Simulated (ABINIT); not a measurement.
Two runs on BaLiF3 (Pm-3m).

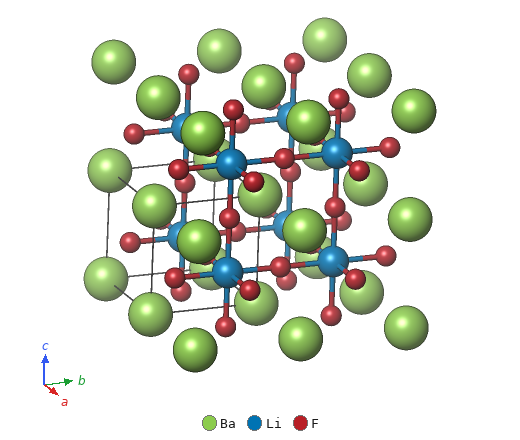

The structure (barium green, lithium blue, fluorine red). 2×2×2 cells are drawn. Some periodic images of atoms are drawn too.

```
Ba Li F
1.0
     3.98858    0.00000    0.00000
     0.00000    3.98858    0.00000
     0.00000    0.00000    3.98858
Ba Li F
1 1 3
Cartesian
  0.0000 0.0000 0.0000
  1.9943 1.9943 1.9943
  0.0000 1.9943 1.9943
  1.9943 1.9943 0.0000
  1.9943 0.0000 1.9943
```

The cell and positions are those that the Materials Project relaxed with its own functionals (PBE, PBE+U or r2SCAN), kept fixed. Spin-orbit coupling is left out unless a run names it.

The first (ABINIT, G0W0 on LDA, norm-conserving files, 2×2×2 mesh, 59 bands, screening to 106.1 eV, Godby-Needs plasmon pole) moved the gap on the mesh from 6.55 eV to 10.01 eV.

What gap does the second give (ABINIT, evGW0 on LDA, norm-conserving files, 2×2×2 mesh, 59 bands, screening to 106.1 eV, Godby-Needs plasmon pole, carried to self-consistency)?

10.51 eV, that is +0.51 eV from the first. Updating the levels in G widens the gap a little.

The 2×2×2 mesh is coarse for this cell, which bears on the long-range parts of exchange and screening.

This is the ideal cubic cell; many perovskites, halides above all, are cubic only on average, and local tilts or off-centring can widen the gap.

Wall times in the study that this comes from, which may hold more runs than are used here (ABINIT, LDA, BaLiF3, 5 atoms, cutoff 36 Ha), all on 4 MPI ranks of Arm Neoverse N1, shared host:

| run | k-mesh | bands | screening cutoff | frequencies | runs | wall time |
| --- | --- | --- | --- | --- | --- | --- |
| SCF | 6×6×6 | – | – | – | 1 | 38 s |
| states at fixed density | 2×2×2 | 63 | – | – | 1 | 16 s |
| screening | 2×2×2 | 59 | 3.9 Ha | plasmon pole | 1 | 10 s |
| G0W0 self-energy | 2×2×2 | 59 | 3.9 Ha | plasmon pole | 1 | 5.6 s |
| evGW0 self-energy, one cycle | 2×2×2 | 59 | 3.9 Ha | plasmon pole | 3 | 30 to 31 s each |

Each time is that of one step. Some steps read the files of earlier runs, which need not all be listed here.

[Paths, hosts, dates, memory and timing lines, banners, echoed tables and standing remarks are left out of the program output.]

[Logs are printed without paths, hosts, clocks, repeated set-up lines and the standing remarks that a program may print on its own settings, such as how far it seeks lower states.]

[Runs of the session that timed out or met a known fault of the program may be left out.]

[Hosts, paths, dates, database ids (printed as entryN), source tags and the programs' standing remarks are cut or masked in the printed files.]

[G0W0 gaps are taken among the corrected bands and points alone; a level outside them can change the order at an edge.]

[Where the unnamed code stands beside ABINIT at settings called matched, ABINIT's density can come from a denser mesh and the files from another edition; pairs whose starting gaps differed by over 0.03 eV were left out, so agreement reads better than it is.]
